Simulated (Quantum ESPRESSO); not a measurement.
# Al (Fm-3m): phonons against volume

Which modes of Al drive its thermal expansion?

Experimental results on record:
- volume expansion coefficient 69 1e-6/K and heat capacity C_P per formula unit 24.2 J/mol/K near room temperature (given in “High-Throughput Prediction of Finite-Temperature Properties using the Quasi-Harmonic Approximation”, 2016, arXiv:1603.06924)

Calculated with Quantum ESPRESSO 7.5; DFT PBEsol, scalar-relativistic, plane waves, GBRV ultrasoft pseudopotentials.

## Step 1: The starting structure

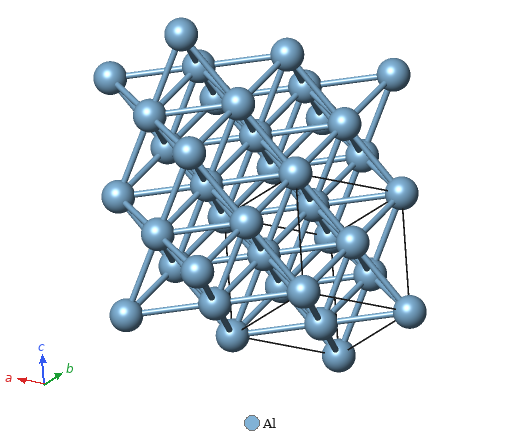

The cell as given, from a free direction (aluminium light blue). 2×1×2 cells are drawn. This picture shows the conventional cell, with its axes. Some periodic images of atoms are drawn too.

## Step 2: A first coarse run

A cheap single point shows whether the cell is a metal or an insulator and how far it is from rest; that sets the k-mesh and the occupations of what follows.

File probe.in:

```
&CONTROL
  calculation = 'scf'
  prefix      = 'x'
  outdir      = './tmp'
  pseudo_dir  = './pseudo'
  tprnfor     = .true.
  tstress     = .true.
  verbosity   = 'high'
/
&SYSTEM
  ibrav       = 0
  nat         = 1
  ntyp        = 1
  ecutwfc     = 40.0
  ecutrho     = 240.0
  occupations = 'smearing'
  smearing    = 'gaussian'
  degauss     = 0.01
/
&ELECTRONS
  conv_thr         = 1.0d-07
  mixing_beta      = 0.7
  electron_maxstep = 100
/
ATOMIC_SPECIES
 Al     26.9815  Al.upf
CELL_PARAMETERS angstrom
     0.000000000    2.024805000    2.024805000
     2.024805000    0.000000000    2.024805000
     2.024805000    2.024805000    0.000000000
ATOMIC_POSITIONS crystal
 Al     0.000000000   0.000000000   0.000000000
K_POINTS automatic
 8 8 8 0 0 0
```

On the command line:

```console
$ OMP_NUM_THREADS=1 mpirun -n 8 pw.x -nk 8 -in probe.in > probe.out
```

Log:

```text
Program PWSCF v.7.5

     This program is part of the open-source Quantum ESPRESSO suite
     for quantum simulation of materials; please cite
         "P. Giannozzi et al., J. Phys.:Condens. Matter 21 395502 (2009);
         "P. Giannozzi et al., J. Phys.:Condens. Matter 29 465901 (2017);
         "P. Giannozzi et al., J. Chem. Phys. 152 154105 (2020);
     in publications or presentations arising from this work. More details at

     Message from routine setup:
     using ibrav=0 with symmetry is DISCOURAGED, use correct ibrav instead

     G-vector sticks info
     --------------------
     sticks:   dense  smooth     PW     G-vecs:    dense   smooth      PW
     Sum         499     313    109                 7119     3839     749

     Using Slab Decomposition

     bravais-lattice index     =            0
     lattice parameter (alat)  =       5.4112  a.u.
     unit-cell volume          =     112.0408 (a.u.)^3
     number of atoms/cell      =            1
     number of atomic types    =            1
     number of electrons       =         3.00
     number of Kohn-Sham states=            6
     kinetic-energy cutoff     =      40.0000  Ry
     charge density cutoff     =     240.0000  Ry
     scf convergence threshold =      1.0E-07
     mixing beta               =       0.7000
     number of iterations used =            8  plain     mixing
     Exchange-correlation= SLA  PW   PSX  PSC
                           (   1   4  10   8   0   0   0)

     celldm(1)=   5.411243  celldm(2)=   0.000000  celldm(3)=   0.000000
     celldm(4)=   0.000000  celldm(5)=   0.000000  celldm(6)=   0.000000

     crystal axes: (cart. coord. in units of alat)
               a(1) = (   0.000000   0.707107   0.707107 )
               a(2) = (   0.707107   0.000000   0.707107 )
               a(3) = (   0.707107   0.707107   0.000000 )

     reciprocal axes: (cart. coord. in units 2 pi/alat)
               b(1) = ( -0.707107  0.707107  0.707107 )
               b(2) = (  0.707107 -0.707107  0.707107 )
               b(3) = (  0.707107  0.707107 -0.707107 )

     PseudoPot. # 1 for Al read from file:
     ./pseudo/Al.upf
     Pseudo is Ultrasoft + core correction, Zval =  3.0
     Using radial grid of  893 points,  3 beta functions with:
                l(1) =   0
                l(2) =   1
                l(3) =   2
     Q(r) pseudized with  8 coefficients,  rinner =    0.900   0.900   0.900
                                                       0.900   0.900

     atomic species   valence    mass     pseudopotential
     Al                3.00    26.98150     Al( 1.00)

     48 Sym. Ops., with inversion, found

                                    s                        frac. trans.

      isym =  1     identity

 cryst.   s( 1) = (     1          0          0      )
                  (     0          1          0      )
                  (     0          0          1      )

 cart.    s( 1) = (  1.0000000 -0.0000000  0.0000000 )
                  ( -0.0000000  1.0000000  0.0000000 )
                  ( -0.0000000  0.0000000  1.0000000 )

      isym =  2     180 deg rotation - cart. axis [0,0,1]

 cryst.   s( 2) = (     0          1         -1      )
                  (     1          0         -1      )
                  (     0          0         -1      )

 cart.    s( 2) = ( -1.0000000  0.0000000  0.0000000 )
                  (  0.0000000 -1.0000000  0.0000000 )
                  (  0.0000000 -0.0000000  1.0000000 )

      isym =  3     180 deg rotation - cart. axis [0,1,0]

 cryst.   s( 3) = (     0         -1          1      )
                  (     0         -1          0      )
                  (     1         -1          0      )

 cart.    s( 3) = ( -1.0000000 -0.0000000 -0.0000000 )
                  (  0.0000000  1.0000000 -0.0000000 )
                  (  0.0000000  0.0000000 -1.0000000 )

      isym =  4     180 deg rotation - cart. axis [1,0,0]

 cryst.   s( 4) = (    -1          0          0      )
                  (    -1          0          1      )
                  (    -1          1          0      )

 cart.    s( 4) = (  1.0000000  0.0000000 -0.0000000 )
                  ( -0.0000000 -1.0000000 -0.0000000 )
                  ( -0.0000000 -0.0000000 -1.0000000 )

      isym =  5     180 deg rotation - cart. axis [1,1,0]

 cryst.   s( 5) = (    -1          0          1      )
[...]
cart.    s( 5) = ( -0.0000000  1.0000000 -0.0000000 )
[...]
isym =  6     180 deg rotation - cart. axis [1,-1,0]

 cryst.   s( 6) = (     0         -1          0      )
[...]
cart.    s( 6) = (  0.0000000 -1.0000000 -0.0000000 )
[...]
isym =  7      90 deg rotation - cart. axis [0,0,-1]

 cryst.   s( 7) = (     0          1          0      )
[...]
cart.    s( 7) = (  0.0000000  1.0000000  0.0000000 )
[...]
isym =  8      90 deg rotation - cart. axis [0,0,1]

 cryst.   s( 8) = (     1          0         -1      )
[...]
cart.    s( 8) = ( -0.0000000 -1.0000000  0.0000000 )
[...]
isym =  9     180 deg rotation - cart. axis [1,0,1]

 cryst.   s( 9) = (    -1          1          0      )
[...]
cart.    s( 9) = (  0.0000000  0.0000000  1.0000000 )
[...]
isym = 10     180 deg rotation - cart. axis [-1,0,1]

 cryst.   s(10) = (     0          0         -1      )
[...]
cart.    s(10) = ( -0.0000000  0.0000000 -1.0000000 )
[...]
isym = 11      90 deg rotation - cart. axis [0,1,0]

 cryst.   s(11) = (     0          0          1      )
[...]
cart.    s(11) = ( -0.0000000 -0.0000000  1.0000000 )
[...]
isym = 12      90 deg rotation - cart. axis [0,-1,0]

 cryst.   s(12) = (     1         -1          0      )
[...]
cart.    s(12) = (  0.0000000 -0.0000000 -1.0000000 )
[...]
isym = 13     180 deg rotation - cart. axis [0,1,1]

 cryst.   s(13) = (     1          0          0      )
[...]
cart.    s(13) = ( -1.0000000  0.0000000 -0.0000000 )
[...]
isym = 14     180 deg rotation - cart. axis [0,1,-1]

 cryst.   s(14) = (    -1          0          0      )
[...]
cart.    s(14) = ( -1.0000000 -0.0000000  0.0000000 )
[...]
isym = 15      90 deg rotation - cart. axis [-1,0,0]

 cryst.   s(15) = (     0         -1          1      )
[...]
k = 0.2652 0.2652-0.2652 (   477 PWs)   bands (ev):

     0.4295   6.9176  18.4803  18.4803  20.4135  20.4135

     occupation numbers
     1.0000   1.0000   0.0000   0.0000   0.0000   0.0000

          k =-0.3536-0.3536 0.3536 (   476 PWs)   bands (ev):

     3.1859   3.4187  18.9861  18.9861  19.2064  19.2064

     occupation numbers
     1.0000   1.0000   0.0000   0.0000   0.0000   0.0000

          k = 0.1768 0.0000 0.0000 (   495 PWs)   bands (ev):

    -2.7729  17.6003  17.6003  17.9288  20.4441  22.3051

     occupation numbers
     1.0000   0.0000   0.0000   0.0000   0.0000   0.0000

          k = 0.2652 0.0884-0.0884 (   484 PWs)   bands (ev):

    -1.7916  13.0591  16.5421  18.0682  19.2544  21.7140

     occupation numbers
     1.0000   0.0000   0.0000   0.0000   0.0000   0.0000

          k = 0.3536 0.1768-0.1768 (   471 PWs)   bands (ev):

     0.0150   8.6135  16.1951  16.9292  17.8759  23.8282

     occupation numbers
     1.0000   0.0000   0.0000   0.0000   0.0000   0.0000

          k =-0.2652-0.4419 0.4419 (   473 PWs)   bands (ev):

[...]
occupation numbers
[...]
k =-0.1768-0.3536 0.3536 (   477 PWs)   bands (ev):

[...]
occupation numbers
[...]
k =-0.0884-0.2652 0.2652 (   485 PWs)   bands (ev):

[...]
occupation numbers
[...]
k = 0.0000-0.1768 0.1768 (   489 PWs)   bands (ev):

[...]
occupation numbers
[...]
k = 0.3536 0.0000 0.0000 (   480 PWs)   bands (ev):

[...]
occupation numbers
[...]
k = 0.4419 0.0884-0.0884 (   478 PWs)   bands (ev):

[...]
occupation numbers
[...]
k =-0.1768-0.5303 0.5303 (   477 PWs)   bands (ev):

[...]
occupation numbers
[...]
k =-0.0884-0.4419 0.4419 (   479 PWs)   bands (ev):

[...]
occupation numbers
[...]
k = 0.0000-0.3536 0.3536 (   481 PWs)   bands (ev):

[...]
k = 0.5303-0.0000 0.0000 (   472 PWs)   bands (ev):

[...]
k =-0.0884-0.6187 0.6187 (   474 PWs)   bands (ev):

[...]
k = 0.0000-0.5303 0.5303 (   478 PWs)   bands (ev):

[...]
k =-0.7071 0.0000 0.0000 (   468 PWs)   bands (ev):

[...]
k = 0.3536 0.1768 0.0000 (   482 PWs)   bands (ev):

[...]
occupation numbers
[...]
k =-0.2652-0.4419 0.6187 (   481 PWs)   bands (ev):

[...]
occupation numbers
[...]
k =-0.1768-0.3536 0.5303 (   476 PWs)   bands (ev):

[...]
occupation numbers
[...]
k =-0.1768-0.5303 0.7071 (   471 PWs)   bands (ev):

[...]
occupation numbers
[...]
k =-0.0884-0.4419 0.6187 (   478 PWs)   bands (ev):

[...]
occupation numbers
[...]
k = 0.0000-0.3536 0.5303 (   481 PWs)   bands (ev):

[...]
occupation numbers
     1.0000   0.9998   0.0000   0.0000   0.0000   0.0000

          k =-0.7071 0.1768-0.0000 (   478 PWs)   bands (ev):

     5.3781   6.7234   9.5535  11.0016  17.8589  19.7771

     occupation numbers
     1.0000   1.0000   0.0000   0.0000   0.0000   0.0000

          k =-0.7071 0.3536 0.0000 (   488 PWs)   bands (ev):

     6.9453   6.9453   7.9658   8.8192  23.4703  23.4703

     occupation numbers
     1.0000   1.0000   0.0576   0.0000   0.0000   0.0000

     the Fermi energy is     7.8142 ev

!    total energy              =      -6.66386196 Ry
     estimated scf accuracy    <          7.1E-09 Ry
     smearing contrib. (-TS)   =      -0.00031316 Ry
     internal energy E=F+TS    =      -6.66354880 Ry

     The total energy is F=E-TS. E is the sum of the following terms:
     one-electron contribution =       2.96874086 Ry
     hartree contribution      =       0.00859066 Ry
     xc contribution           =      -4.24879546 Ry
     ewald contribution        =      -5.39208485 Ry

     convergence has been achieved in   4 iterations

     Forces acting on atoms (cartesian axes, Ry/au):

     atom    1 type  1   force =     0.00000000    0.00000000    0.00000000
     The non-local contrib.  to forces
     atom    1 type  1   force =    -0.00000000    0.00000000    0.00000000
     The ionic contribution  to forces
     atom    1 type  1   force =    -0.00000000   -0.00000000   -0.00000000
     The local contribution  to forces
     atom    1 type  1   force =    -0.00000000    0.00000000   -0.00000000
     The core correction contribution to forces
     atom    1 type  1   force =     0.00000000    0.00000000    0.00000000
     The Hubbard contrib.    to forces
     atom    1 type  1   force =     0.00000000    0.00000000    0.00000000
     The SCF correction term to forces
     atom    1 type  1   force =     0.00000000    0.00000000    0.00000000

     Total force =     0.000000     Total SCF correction =     0.000000

     Computing stress (Cartesian axis) and pressure

          total   stress  (Ry/bohr**3)                   (kbar)     P=      -20.23
  -0.00013751   0.00000000   0.00000000          -20.23        0.00        0.00
   0.00000000  -0.00013751   0.00000000            0.00      -20.23        0.00
   0.00000000   0.00000000  -0.00013751            0.00        0.00      -20.23

     kinetic stress (kbar)   1525.71     -0.00     -0.00
                               -0.00   1525.71     -0.00
                               -0.00     -0.00   1525.71

     local   stress (kbar)    362.67      0.00     -0.00
                                0.00    362.67     -0.00
                               -0.00     -0.00    362.67

     nonloc. stress (kbar)   1262.86      0.00      0.00
                                0.00   1262.86      0.00
                                0.00      0.00   1262.86

     hartree stress (kbar)      3.76     -0.00      0.00
                               -0.00      3.76      0.00
                                0.00      0.00      3.76

     exc-cor stress (kbar)   2594.13      0.00     -0.00
                                0.00   2594.13     -0.00
                               -0.00     -0.00   2594.13

     corecor stress (kbar)  -3409.49     -0.00     -0.00
                               -0.00  -3409.49     -0.00
                               -0.00     -0.00  -3409.49

     ewald   stress (kbar)  -2359.86      0.00      0.00
                                0.00  -2359.86      0.00
                                0.00      0.00  -2359.86

     hubbard stress (kbar)      0.00      0.00      0.00
                                0.00      0.00      0.00
                                0.00      0.00      0.00

     DFT-D   stress (kbar)      0.00      0.00      0.00
[...]
XDM     stress (kbar)      0.00      0.00      0.00
[...]
dft-nl  stress (kbar)      0.00      0.00      0.00
                                0.00      0.00      0.00
                                0.00      0.00      0.00

     TS-vdW  stress (kbar)      0.00      0.00      0.00
                                0.00      0.00      0.00
                                0.00      0.00      0.00

     MDB     stress (kbar)      0.00      0.00      0.00
                                0.00      0.00      0.00
                                0.00      0.00      0.00

     3D-RISM stress (kbar)      0.00      0.00      0.00
                                0.00      0.00      0.00
                                0.00      0.00      0.00

     Writing all to output data dir ./tmp/x.save/ :
     XML data file, charge density, pseudopotentials, collected wavefunctions

   JOB DONE.
```

Wall time 1.4 s (8 MPI ranks of Arm Neoverse N1, shared host); 9.8 s of CPU time.

This step gave:

* volume per atom: 16.60 Å³
* pressure: -2.023 GPa
* gap on the k-mesh: 0 eV

The start is under -2.0 GPa at this level and looks like a metal on this mesh.

(Continued in part 2 of 6.)

[Logs are printed without paths, hosts, clocks, repeated set-up lines and the standing remarks that a program may print on its own settings, such as how far it seeks lower states.]

[Hosts, paths, dates, database ids (printed as entryN), source tags and the programs' standing remarks are cut or masked in the printed files.]

[A step with changed settings may run another functional than the one named; its input shows which.]

[Pressures of single members of a volume series are the stress at the run's cutoff; with an incomplete basis they can lie off −dE/dV of the same runs, and they are not shown converged.]
